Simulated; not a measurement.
# C (Fd-3m): Co_C, q = +1

How does the lattice of C (Fd-3m) respond to Co_C at charge +1, and which states lie at the filling edge? The model is a cell of 128 host atoms with 1 C taken out and 1 Co put in.

Method: plane-wave PAW DFT, PBEsol; relaxation and single points of a defect supercell at fixed charge in a uniform background.

### Step 1. Starting point

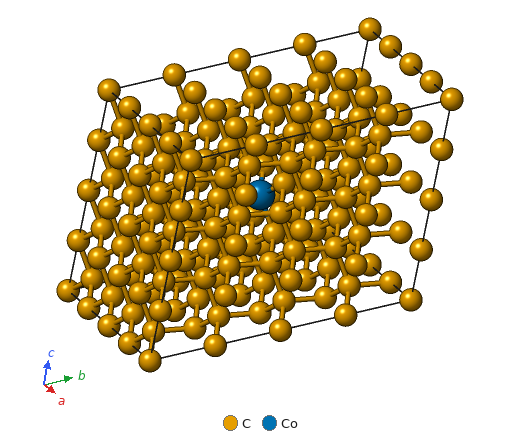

The cell as given, slightly off an axis (carbon orange, cobalt blue). Bonds to atoms that aren't drawn are left out. Some periodic images of atoms are drawn too.

The cell holds 128 atoms: 127 C and 1 Co. Its edges and angles: a = 10.052 Å, b = 10.052 Å, c = 10.052 Å, α = 60.0°, β = 60.0°, γ = 60.0°. It derives from C (space group Fd-3m). Nearest the centre at fractional (0.500, 0.500, 0.500): Co85 at 0.00 Å, C86 at 1.54 Å, C54 at 1.54 Å, C78 at 1.54 Å, C84 at 1.54 Å, C53 at 2.51 Å, C55 at 2.51 Å, C83 at 2.51 Å. The cell carries charge +1.

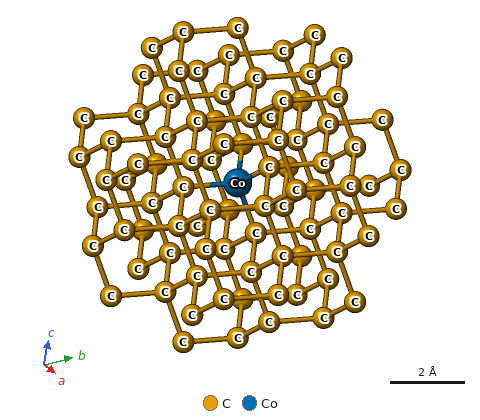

The atoms within 5 Å of the centre.

Screening for the image-charge correction: ε∞ = 5.87, ε0 = 5.87, from a response run on this crystal (DFPT, PBEsol) at that run's own cell.

The cell's shortest repeat is 10.1 Å.

The run is spin-polarised, with the moment locked to 2 μB.

### Step 2. Relaxing the atoms, PBEsol

Random displacements of about 0.05 Å break the site symmetry at the start, so that the relaxation can reach a distorted minimum if there is one. Forces are taken at one point at (¼, ¼, ¼). The cell holds 1 electron fewer than the neutral one, with a uniform background that keeps it neutral on the whole. The moment is locked at 2 μB to get this spin state; other moments, where tried, are runs of their own.

Contents of qp1_M2.relax/input.yaml:

```yaml
crystal:
  lattice:
    - [0.0, 1.77688093, 1.77688093]
    - [1.77688093, 0.0, 1.77688093]
    - [1.77688093, 1.77688093, 0.0]
  atoms:
    - { symbol: C, position: [0.0, 0.0, 0.0] }
    - { symbol: C, position: [0.25, 0.25, 0.25] }
  supercell: [4, 4, 4]
  defects: [{ substitution: { at: 84, symbol: Co } }]
total_charge: 1
basis:
  ecutwfc: 420
  xc_grid: 2
hamiltonian:
  xc: pbesol
  pseudopotentials: { kind: paw, paw: { folder: soft_1 }, xc_functional: pbe }
kpoints:
  mp_grid: { grid: [1, 1, 1], shift: [0.25, 0.25, 0.25] }
magnetization:
  spin_polarized: true
  initial_magnetization: 2
  spin_locking: { lock_magnetization: hard }
scf:
  occupations: { method: fixed }
  max_iter: 80
output:
  forces: true
  charged_corrections: { epsilon: 5.87, static_epsilon: 5.87 }
relax:
  f_tol: 0.02
  max_steps: 80
  random_displacement: { amplitude: 0.05, seed: 9497 }
checkpoint:
  write: "../qp1_M2.relax.run"
  compress: false
  write_wavefunctions: true
  write_every: 100000
```

Started as:

```bash
> dft run input.yaml --threads 4 --pin off --max-ram 15073MiB --backend cpu --events-out ev --progress --plain --runs-dir out
```

Numbers of over 12 decimals in the logs are rounded to 6 here.

The log of the run:

```text
[... repeated set-up lines and file paths are left out, and long positions are rounded to six places ...]
Engine: dft, aarch64-unknown-linux-gnu
Pseudopotentials: kind: paw
Pseudopotential: C, paw, valence charge 4, recommended cutoff 420 eV (normal), soft_1/C.paw
Pseudopotential: Co, paw, valence charge 17, recommended cutoff 420 eV (normal), soft_1/Co.paw
Functional definition: PBEsol
  exchange = pbesol_x
  correlation = pbesol_c
Crystal: 128 atoms, lattice volume = 718.100 Å³
Basis set: ecut = 420 eV, 14163 PW (Γ), exchange–correlation on 144×144×144 points (8 copies of the dense FFT grid, shifted against one another)
Bands: 391, of which v1, the nominal top of the filled ones, is band 262 counted from 1 (261 counted from 0)
Symmetry: 1 space group operations
k-points: 1
Non-local potential: C, projectors of the file, l = 0: 2, l = 1: 2, l = 2: 1
Non-local potential: Co, projectors of the file, l = 0: 3, l = 1: 2, l = 2: 3, l = 3: 1
PAW form: soft (Blöchl's): semilocal exchange-correlation on the pseudo side does not see the compensation charge
PAW frozen core: C, regenerated for the run's functional, and the local potential with it (the file was generated under x = pbe(κ = 0.804, μ = 0.219515), c = pbe(β = 0.066725))
PAW frozen core: Co, regenerated for the run's functional, and the local potential with it (the file was generated under x = pbe(κ = 0.804, μ = 0.219515), c = pbe(β = 0.066725))
PAW one-centre angular grid: C, 110 points (default); XC on 64 Gauss nodes
PAW one-centre angular grid: Co, 590 points (default); XC on 64 Gauss nodes
Initial density: superposition of atomic densities (chi_scale 0.1, normalization cell, long waves kept (reshape's long-wave potential 0.36 eV rms))
Starting moments: Σ|m| = 2 μB on 128 of 128 sites
Initial wavefunctions: pseudopotential atomic-orbital guess
Functional: x = pbesol(κ = 0.804, μ = 0.123457), c = pbesol(β = 0.046)
SCF iter   1: F=—  HF=-36465.077571 eV  |F-HF|=—  |Δ(HF+E_count)|=         —  Δρ=9.12e-2 (↑9.12e-2 ↓8.58e-2)  dr2=2.56e2  dr2_m=1.48e-1  M=2.000 μB ∫|m|=2.001 μB  β_m=0.30  ethr=3.10e-3  ⟨swp⟩=4.0  Hψ=2622  notcnv=0  defer=252
preconditioner: auto → Resta (q_TF=auto, 2.589 Å⁻¹)  ε∞=4.4  [insulator: Δε(μ)=0.078 eV  Ē_g=17.098 eV  n_scr=180 (ndim 8)  ℏωp=31.5 eV  f_vac=0.000  ε∞_Penn≈4.4]
spin=Collinear: Resta preconditioning applied to the charge; magnetization (m = ρ↑ − ρ↓) channel mixes plain (no charge-response kernel on spin).
SCF iter   2: F=—  HF=-36434.578934 eV  |F-HF|=—  |Δ(HF+E_count)|=    3.05e1  Δρ=7.13e-2 (↑5.76e-2 ↓7.13e-2)  dr2=7.76e1  dr2_m=1.20e0  M=2.000 μB ∫|m|=2.011 μB  β_m=0.32  ethr=3.10e-3  ⟨swp⟩=4.0  Hψ=1388  notcnv=0  defer=252
SCF iter   3: F=—  HF=-36423.644555 eV  |F-HF|=—  |Δ(HF+E_count)|=    1.09e1  Δρ=4.38e-2 (↑4.34e-2 ↓4.38e-2)  dr2=4.58e1  dr2_m=7.32e-2  M=2.000 μB ∫|m|=2.005 μB  β_m=0.30  ethr=3.10e-3  ⟨swp⟩=5.0  Hψ=1344  notcnv=0  defer=252
SCF iter   4: F=—  HF=-36411.644050 eV  |F-HF|=—  |Δ(HF+E_count)|=    1.20e1  Δρ=1.30e-2 (↑1.28e-2 ↓1.30e-2)  dr2=3.85e0  dr2_m=3.36e-2  M=2.000 μB ∫|m|=2.034 μB  β_m=0.38  ethr=3.10e-3  ⟨swp⟩=3.0  Hψ=1337  notcnv=0  defer=249
SCF iter   5: F=—  HF=-36410.460780 eV  |F-HF|=—  |Δ(HF+E_count)|=    1.18e0  Δρ=4.74e-3 (↑4.74e-3 ↓4.05e-3)  dr2=2.17e-1  dr2_m=1.73e-2  M=2.000 μB ∫|m|=2.064 μB  β_m=0.56  ethr=7.35e-4  ⟨swp⟩=4.0  Hψ=1191  notcnv=0  defer=252
SCF iter   6: F=—  HF=-36410.586044 eV  |F-HF|=—  |Δ(HF+E_count)|=   1.25e-1  Δρ=2.45e-3 (↑2.45e-3 ↓1.54e-3)  dr2=5.64e-2  dr2_m=5.91e-3  M=2.000 μB ∫|m|=2.069 μB  β_m=0.58  ethr=4.15e-5  ⟨swp⟩=2.5  Hψ=1196  notcnv=0  defer=254
SCF iter   7: F=—  HF=-36410.601497 eV  |F-HF|=—  |Δ(HF+E_count)|=   1.55e-2  Δρ=5.75e-4 (↑5.75e-4 ↓4.21e-4)  dr2=3.20e-3  dr2_m=2.65e-4  M=2.000 μB ∫|m|=2.072 μB  β_m=0.57  ethr=1.08e-5  ⟨swp⟩=3.0  Hψ=1066  notcnv=0  defer=254
SCF iter   8: F=—  HF=-36410.602085 eV  |F-HF|=—  |Δ(HF+E_count)|=   5.88e-4  Δρ=2.61e-4 (↑1.92e-4 ↓2.61e-4)  dr2=7.50e-4  dr2_m=3.55e-5  M=2.000 μB ∫|m|=2.073 μB  β_m=0.75  ethr=6.11e-7  ⟨swp⟩=2.5  Hψ=1185  notcnv=0  defer=254
SCF iter   9: F=—  HF=-36410.602314 eV  |F-HF|=—  |Δ(HF+E_count)|=   2.29e-4  Δρ=1.56e-4 (↑8.13e-5 ↓1.56e-4)  dr2=2.46e-4  dr2_m=1.61e-5  M=2.000 μB ∫|m|=2.074 μB  β_m=0.83  ethr=1.43e-7  ⟨swp⟩=2.0  Hψ=852  notcnv=0  defer=254
SCF iter  10: F=—  HF=-36410.602316 eV  |F-HF|=—  |Δ(HF+E_count)|=   1.59e-6  Δρ=3.89e-5 (↑1.33e-5 ↓3.89e-5)  dr2=1.26e-5  dr2_m=3.62e-6  M=2.000 μB ∫|m|=2.074 μB  β_m=0.82  ethr=4.70e-8  ⟨swp⟩=2.0  Hψ=1057  notcnv=0  defer=254
SCF iter  11: F=—  HF=-36410.602315 eV  |F-HF|=—  |Δ(HF+E_count)|=   1.21e-6  Δρ=8.63e-6 (↑8.63e-6 ↓7.57e-6)  dr2=1.07e-6  dr2_m=2.26e-7  M=2.000 μB ∫|m|=2.074 μB  β_m=0.83  ethr=1.91e-9  ⟨swp⟩=3.5  Hψ=1839  notcnv=0
SCF iter  12: F=-36410.602314 eV  HF=-36410.602314 eV  |F-HF|=3.55e-8  |Δ(HF+E_count)|=   1.40e-7  Δρ=2.31e-6 (↑2.05e-6 ↓2.31e-6)  dr2=6.30e-8  dr2_m=1.77e-8  M=2.000 μB ∫|m|=2.074 μB  ethr=2.05e-10  ⟨swp⟩=3.0  Hψ=1362  notcnv=0
SCF 1 converged in 12 iterations: F = -36410.602314 eV  dr2 = 6.30e-8
  greatest PAW one-centre occupation: 1.007 electrons in one spin orbital (limit 2), on the Co atom at site 84 (counted from 0), in its partial waves of l = 1
relax step   1: F+E_penalty+E_count = -36410.60231440 eV  Δ(F+E_penalty+E_count) = +0.000e0 eV  max|allowed force component| = 1.066e1 eV/Å  Δτ_max = 0.0000 Å  (12 SCF iters, dr2 threshold 1.00e-5 eV, accepted)
[... the SCF cycles and remarks between the steps are left out from here to the last step ...]
relax step   2: F+E_penalty+E_count = -36419.79740576 eV  Δ(F+E_penalty+E_count) = -9.195e0 eV  max|allowed force component| = 5.264e0 eV/Å  Δτ_max = 0.1263 Å  (7 SCF iters, dr2 threshold 1.00e-4 eV, accepted)
relax step   3: F+E_penalty+E_count = -36422.44020302 eV  Δ(F+E_penalty+E_count) = -2.643e0 eV  max|allowed force component| = 1.851e0 eV/Å  Δτ_max = 0.2000 Å  (14 SCF iters, dr2 threshold 1.00e-4 eV, accepted)
relax step   4: F+E_penalty+E_count = -36422.63532912 eV  Δ(F+E_penalty+E_count) = -1.951e-1 eV  max|allowed force component| = 1.252e0 eV/Å  Δτ_max = 0.1842 Å  (21 SCF iters, dr2 threshold 1.00e-4 eV, accepted)
relax step   5: F+E_penalty+E_count = -36422.83689609 eV  Δ(F+E_penalty+E_count) = -2.016e-1 eV  max|allowed force component| = 5.163e-1 eV/Å  Δτ_max = 0.0673 Å  (13 SCF iters, dr2 threshold 1.00e-4 eV, accepted)
relax step   6: F+E_penalty+E_count = -36422.73705707 eV  Δ(F+E_penalty+E_count) = +9.984e-2 eV  max|allowed force component| = 1.005e0 eV/Å  Δτ_max = 0.1331 Å  (10 SCF iters, dr2 threshold 4.53e-5 eV, rejected (line search))
[...]
relax step  10: F+E_penalty+E_count = -36422.88835599 eV  Δ(F+E_penalty+E_count) = +1.507e-2 eV  max|allowed force component| = 4.894e-1 eV/Å  Δτ_max = 0.0422 Å  (12 SCF iters, dr2 threshold 3.00e-6 eV, rejected (line search))
relax step  11: F+E_penalty+E_count = -36422.90485901 eV  Δ(F+E_penalty+E_count) = -1.430e-3 eV  max|allowed force component| = 8.447e-2 eV/Å  Δτ_max = 0.0111 Å  (12 SCF iters, accepted)
relax step  12: F+E_penalty+E_count = -36422.90235035 eV  Δ(F+E_penalty+E_count) = +2.509e-3 eV  max|allowed force component| = 1.178e-1 eV/Å  Δτ_max = 0.0250 Å  (10 SCF iters, dr2 threshold 2.20e-6 eV, rejected (line search))
relax step  13: F+E_penalty+E_count = -36422.90546284 eV  Δ(F+E_penalty+E_count) = -6.038e-4 eV  max|allowed force component| = 3.793e-2 eV/Å  Δτ_max = 0.0101 Å  (13 SCF iters, accepted)
SCF iter   1: F=—  HF=-36422.906260 eV  |F-HF|=—  |Δ(HF+E_count)|=         —  Δρ=9.33e-5 (↑9.31e-5 ↓9.33e-5)  dr2=1.96e-4  dr2_m=1.27e-5  M=2.000 μB ∫|m|=2.094 μB  β_m=0.30  ethr=2.72e-7  ⟨swp⟩=4.5  Hψ=1425  notcnv=0  defer=254
SCF iter   2: F=—  HF=-36422.906234 eV  |F-HF|=—  |Δ(HF+E_count)|=   2.63e-5  Δρ=1.66e-4 (↑7.10e-5 ↓1.66e-4)  dr2=3.21e-4  dr2_m=2.91e-5  M=2.000 μB ∫|m|=2.094 μB  β_m=0.29  ethr=3.74e-8  ⟨swp⟩=2.0  Hψ=843  notcnv=0  defer=246
SCF iter   3: F=—  HF=-36422.906254 eV  |F-HF|=—  |Δ(HF+E_count)|=   1.99e-5  Δρ=3.20e-4 (↑7.45e-5 ↓3.20e-4)  dr2=1.08e-3  dr2_m=1.21e-4  M=2.000 μB ∫|m|=2.094 μB  β_m=0.20  ethr=3.74e-8  ⟨swp⟩=2.5  Hψ=1066  notcnv=0  defer=248  recentre
SCF iter   4: F=—  HF=-36422.906204 eV  |F-HF|=—  |Δ(HF+E_count)|=   5.01e-5  Δρ=1.61e-5 (↑1.61e-5 ↓1.53e-5)  dr2=5.09e-6  dr2_m=2.90e-7  M=2.000 μB ∫|m|=2.094 μB  β_m=0.42  ethr=3.74e-8  ⟨swp⟩=2.0  Hψ=1058  notcnv=0  defer=246
SCF iter   5: F=—  HF=-36422.905516 eV  |F-HF|=—  |Δ(HF+E_count)|=   6.88e-4  Δρ=3.78e-6 (↑3.42e-6 ↓3.78e-6)  dr2=4.73e-7  dr2_m=5.46e-9  M=2.000 μB ∫|m|=2.094 μB  β_m=0.45  ethr=9.71e-10  ⟨swp⟩=2.0  Hψ=1060  notcnv=0  defer=246
SCF iter   6: F=—  HF=-36422.905516 eV  |F-HF|=—  |Δ(HF+E_count)|=   7.22e-8  Δρ=5.89e-6 (↑1.75e-6 ↓5.89e-6)  dr2=4.02e-7  dr2_m=3.76e-8  M=2.000 μB ∫|m|=2.094 μB  β_m=0.45  ethr=9.02e-11  ⟨swp⟩=2.0  Hψ=1058  notcnv=0  defer=246
iter 7 did not close the SCF: its close was put off for a magnetic moment that had not settled (scf_convergence_deferred on its scf_iter line)
SCF iter   7: F=-36422.905515 eV  HF=-36422.905516 eV  |F-HF|=6.67e-8  |Δ(HF+E_count)|=   1.26e-8  Δρ=2.81e-6 (↑5.77e-7 ↓2.81e-6)  dr2=7.63e-8  dr2_m=1.03e-8  M=2.000 μB ∫|m|=2.094 μB  β_m=0.59  ethr=1.91e-11  ⟨swp⟩=2.0  Hψ=1865  notcnv=0
SCF iter   8: F=-36422.905516 eV  HF=-36422.905516 eV  |F-HF|=2.10e-9  |Δ(HF+E_count)|=   1.98e-9  Δρ=5.57e-7 (↑1.50e-7 ↓5.57e-7)  dr2=2.69e-9  dr2_m=5.06e-10  M=2.000 μB ∫|m|=2.094 μB  ethr=1.46e-11  ⟨swp⟩=1.5  Hψ=1334  notcnv=0
SCF 14 converged in 8 iterations: F = -36422.905516 eV  dr2 = 2.69e-9
relax step  14: F+E_penalty+E_count = -36422.90551555 eV  Δ(F+E_penalty+E_count) = -5.271e-5 eV  max|allowed force component| = 1.857e-2 eV/Å  Δτ_max = 0.0010 Å  (8 SCF iters, accepted)
NSCF: frozen V_eff on 1 k-points
the band table was solved once a step of the walk had ended and its energy, with any forces and stress, was formed, with the checks that follow a solve (3518 applications of the Hamiltonian). They found nothing against the state; [...]
SCF converged after 8 iterations
Stability checked in part: among states of this total moment the steps that led to this state did not find it unstable. No probe was made; neither looks for a lower state of another moment (fixed_total_moment; see scf.lower_state_search)
Magnetization: 2.0000 μB (263.0000 up, 261.0000 down)
Absolute magnetization: 2.0987 μB (∫|ρ↑−ρ↓|, with the PAW one-centre terms)
Spin contamination: 0.0042 ħ² per cell (⟨S²⟩ above its minimum at these occupations)
Per-site moments (μB) at R_I (Å): [(0.00555925, 0.633754), (0.00468751, 0.633758), (0.00529626, 0.633642), [... 125 left out ...]
Free energy (F): -36422.905516 eV
Harris-Foulkes:  -36422.905516 eV  (|F-HF|=2.10e-9)
Internal energy: -36422.905516 eV  (E = F + TS)
E sigma→0 (E₀):  -36422.905516 eV
Fermi energy:    14.579396 (↑ 15.679243, ↓ 13.404475) eV
--- Per-component energies (eV) ---
  E_band       = 2019.228385
  E_kinetic    = 11734.499227
  E_local      = -11127.440410  (includes V_loc(G=0)·N_el)
  E_nonlocal   = 3364.568254
  E_hartree    = 3592.905816
  E_xc         = -6114.950356
  E_vxc        = -7580.512926  (∫ρ·V_xc dr)
  E_paw        = -13747.900943  (= ΣΔE_a)
  E_vpaw       = -1557.695962  (= ΣTr[D̂ρ^β])
  E_aug_tail   = 0.002582  (compensation charges beyond the density's cutoff)
  E_ewald      = -24127.457867
  E_core_change = 2.868181  (= ΣΔE_core)
  E_smearing   = -0.000000  (= −TS)
  E_closure    = 0.000000  (closes the sum)
  E_deformation_potential = 22.069099  (in the stress; not in F)
  Σ components = -36422.905516   (vs F -36422.905516, Δ=0.00e0)
--- Forces (eV/Å), atoms counted from 1 ---
  atom   1  C     -0.00105183    -0.00107916     0.00088840
  atom   2  C     -0.00124422    -0.00109589     0.00035089
  [... 50 atoms left out ...]
  atom  53  C      0.00279429     0.00680907    -0.00272588
  atom  54  C     -0.00564140     0.00237190    -0.00391352
  atom  55  C     -0.00360451    -0.00046025    -0.00282195
  [... 5 atoms left out ...]
  atom  61  C      0.00087362     0.00056425     0.00056059
  [... 16 atoms left out ...]
  atom  78  C     -0.00595864    -0.00622076    -0.00373035
  atom  79  C      0.00297900    -0.00340934     0.00070303
  [... 4 atoms left out ...]
  atom  84  C     -0.01857337    -0.00984696    -0.00358470
  atom  85  Co     0.01349586     0.01002162    -0.00912350
  atom  86  C      0.00566714     0.00337348    -0.00047295
  atom  87  C      0.00002790     0.00323218     0.00378126
  [... 41 atoms left out ...]
  max |Σ_I F_I| component: 1.06e-5 eV/Å
--- Charged-cell corrections in eV (Makov–Payne, q = +1.000 e, ε = 5.870) ---
  F (periodic)     = -36422.905516  (uncorrected; the corrections below are reported, never added to it)
  E_corr1          = +0.395605  (monopole, q²α_M/2εL)
  F Makov-Payne    = -36422.509911  (F + E_corr1; no measured alignment; for a localised charge, not one spread in a band: unchecked)
  no potential alignment in this run, which stands beside a crystal: run the host's input off dft write-host-input, and read the two finished runs by dft place-levels (neither reads a slab, a wire or a sheet, whose cell leaves a vacuum)
--- Band table (eV) ---
  k-point 0 ↑: bands = ["-80.6105", "-44.2616", "-44.1311", "-44.0159", [... 383 left out ...] "24.5285", "24.6522", "24.6556", "24.6883"]
  k-point 0 ↓: bands = ["-80.0102", "-43.7161", "-43.6137", "-43.3202", [... 383 left out ...] "24.5479", "24.6717", "24.6749", "24.7025"]
--- Relaxed structure (14 steps of the walk, 10 accepted, 0 SCFs on fresh bases) ---
  F+E_penalty+E_count = -36422.90551555 eV   max|allowed force component| = 1.857e-2 eV/Å
  atoms:
    - { symbol: C, position: [-0.000349, 0.000688, -0.000571] }
    - { symbol: C, position: [0.062352, 0.062501, 0.062134] }
    [... 50 atoms left out ...]
    - { symbol: C, position: [0.245833, 0.500730, 0.499399] }
    - { symbol: C, position: [0.291246, 0.568047, 0.566936] }
    - { symbol: C, position: [0.248065, 0.500355, 0.750902] }
    [... 5 atoms left out ...]
    - { symbol: C, position: [0.247751, 0.752105, 0.499153] }
    [... 16 atoms left out ...]
    - { symbol: C, position: [0.567750, 0.292245, 0.567528] }
    - { symbol: C, position: [0.499674, 0.248566, 0.751096] }
    [... 4 atoms left out ...]
    - { symbol: C, position: [0.567176, 0.568068, 0.291113] }
    - { symbol: Co, position: [0.502783, 0.504632, 0.502599] }
    - { symbol: C, position: [0.574310, 0.573764, 0.573962] }
    - { symbol: C, position: [0.501237, 0.501669, 0.753224] }
    [... 41 atoms left out ...]
```

Run time: 11 min. Hardware: 4 threads of Arm Neoverse V1, shared host; peak memory 3.4 GiB.

The steps of the relaxation:

```csv
step,energy less that of the first step (eV),largest force component (eV/Å)
1,0.0000,10.6574
2,-9.1951,5.2641
3,-11.8379,1.8508
4,-12.0330,1.2522
5,-12.2346,0.5163
6,-12.1347,1.0052
7,-12.2896,0.2255
8,-12.2537,0.4922
9,-12.3011,0.1253
10,-12.2860,0.4894
11,-12.3025,0.0845
12,-12.3000,0.1178
13,-12.3031,0.0379
14,-12.3032,0.0186
```

Relaxation steps 6, 8, 10, 12 were tried and not accepted.

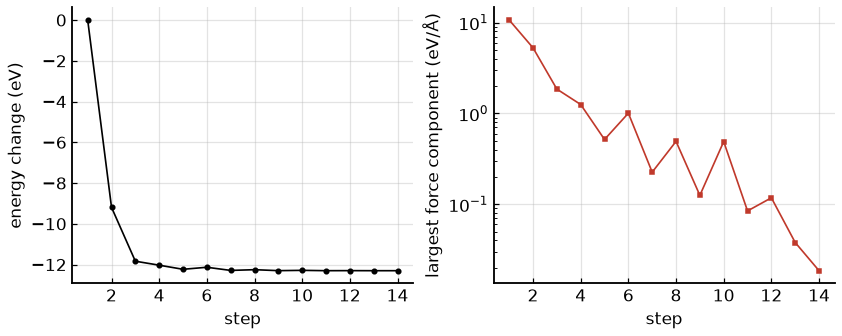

Energy and largest force along the relaxation.

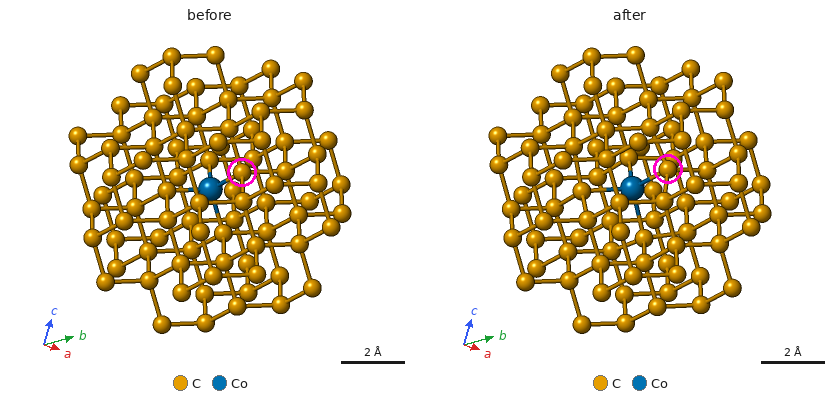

Before and after: the atoms that start within 5 Å of the centre. C86, which moves most, is ringed if it is among them.

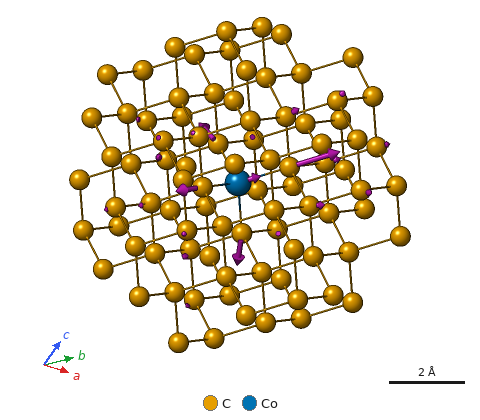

Displacements in the relaxation from the typed sites near the centre, exaggerated, the mean shift taken out; the longest in the cell stands for 0.28 Å.

The atoms that moved most (Å, from the sites as typed, ahead of the random displacement, the mean shift of all atoms taken out):

```
atom      dx      dy      dz  length
 C86   0.161   0.169   0.162   0.285
 C54   0.071  -0.116  -0.113   0.177
 C84  -0.113  -0.115   0.071   0.176
 C78  -0.108   0.077  -0.108   0.171
Co85   0.051   0.042   0.051   0.084
C117   0.019   0.036   0.035   0.053
 C87   0.035   0.035   0.019   0.053
 C93   0.032   0.017   0.032   0.048
```

The largest force component ends at 0.0186 eV/Å, within the tolerance of 0.02 eV/Å. The energy fell by 12.30 eV, counted from the randomly displaced start.

Neighbours of Co85 at the end:

```csv
atom,distance (Å)
C84,1.739
C54,1.740
C86,1.740
C78,1.746
C93,2.486
C87,2.497
C117,2.497
C61,2.527
C91,2.527
C55,2.530
C115,2.530
C79,2.537
C109,2.537
```

(Continued in part 2 of 2.)

[Logs are printed without paths, hosts, clocks, repeated set-up lines and the standing remarks that a program may print on its own settings, such as how far it seeks lower states.]

[Hosts, paths, dates, database ids (printed as entryN), source tags and the programs' standing remarks are cut or masked in the printed files.]

[A defect's name tells the site on which it was built; relaxed atoms can leave that site.]

[For some hosts the program warned that the k-mesh of the response run may be too coarse for force constants and the static dielectric constant; such warnings are not shown here.]
